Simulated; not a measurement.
# Bands of SrGeO₃ along high-symmetry lines by LDA, PBEsol and r²SCAN

SrGeO₃, cubic, space group Pm3̄m (No. 221), with a = 3.804 Å. The same cell and path were run with LDA, PBEsol and r²SCAN. Each set has its zero at its own valence-band top.

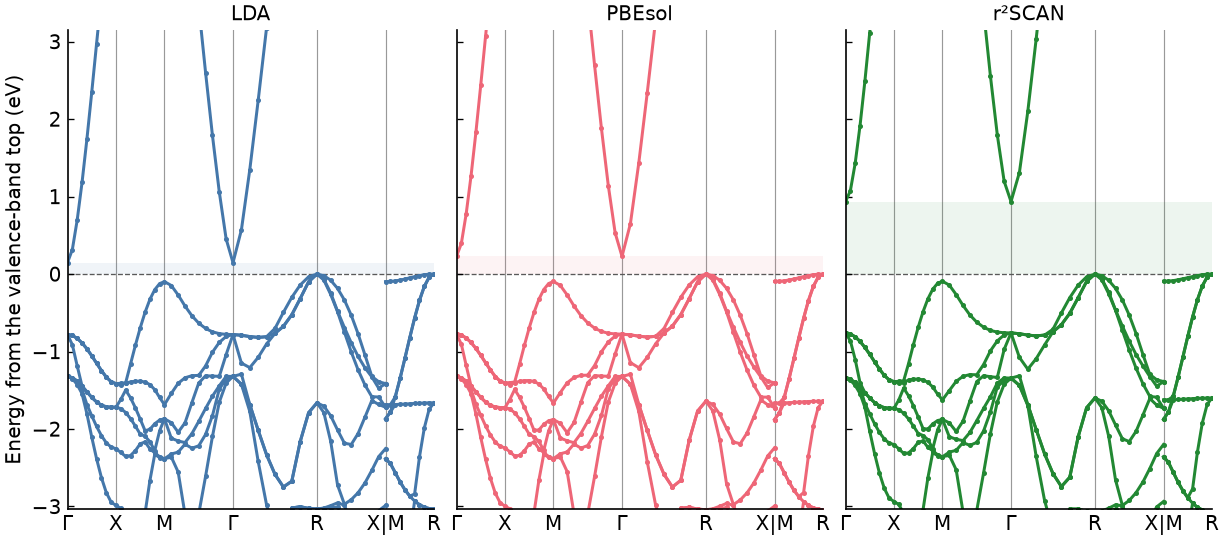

```
functional  gap on the path (eV)  smallest vertical gap (eV)  valence top  conduction bottom
       LDA                  0.15                        0.93            R                  Γ
    PBEsol                  0.23                        1.00            R                  Γ
    r²SCAN                  0.94                        1.70            R                  Γ
```

r²SCAN gives the widest gap on this path, 0.94 eV, and LDA the narrowest, 0.15 eV: 0.79 eV apart. Both band edges stay at the same points. Spin–orbit coupling isn't included.

Values given without a source come from calculations.

Wall times of the underlying runs (SCF, optical response and bands, SrGeO3, 5 atoms, k-mesh 6×6×6, dense mesh 8×8×8), all on 4 threads of Intel Xeon at 2.50GHz (Skylake/Cascade Lake), shared host:

| level | cutoff | wall time |
| --- | --- | --- |
| PBEsol | 420 eV | 53 s |
| LDA | 420 eV | 45 s |
| r2SCAN | 500 eV | 68 s |
